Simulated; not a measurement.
# Vibrational spectrum of crystalline Pt

Pt, cubic, space group Fm3̄m (No. 225), with a = 3.893 Å. Frequencies computed with LDA by linear response on a 4 × 4 × 4 mesh of wavevectors (a plane-wave cutoff of 1034 eV and 16 × 16 × 16 k-points), at the computed lattice constants.

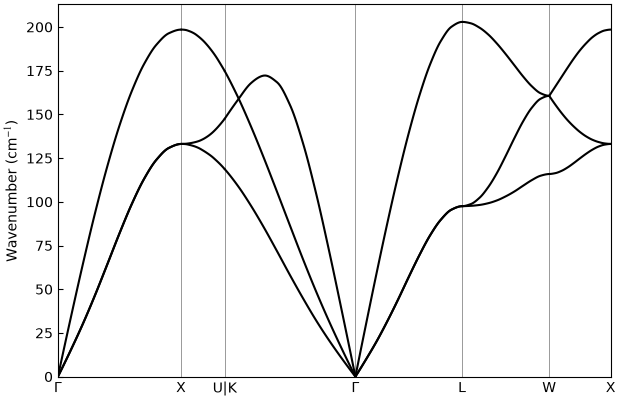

One atom in the primitive cell leaves just the three acoustic branches. On the lines shown the spectrum ends at 203 cm⁻¹, at L. Along Γ–X, for example, the two lowest branches coincide: they are the transverse acoustic pair, which reaches 133 cm⁻¹ at X. The slopes of the acoustic branches next to Γ give speeds of sound towards X of 1.7 km/s for the two transverse waves and 3.8 km/s for the longitudinal one.

| point | frequencies (cm⁻¹) |
| --- | --- |
| Γ | 0.0 (3×) |
| X | 133 (2×), 198 |
| U, K | 119, 148, 175 |
| L | 97.5 (2×), 203 |
| W | 116, 161 (2×) |

Run time: 2.4 min on 8 threads of Arm Neoverse N1, shared host (DFPT phonons, LDA, Pt, 1 atom, k-mesh 16×16×16, cutoff 1034 eV, q-mesh 4×4×4).
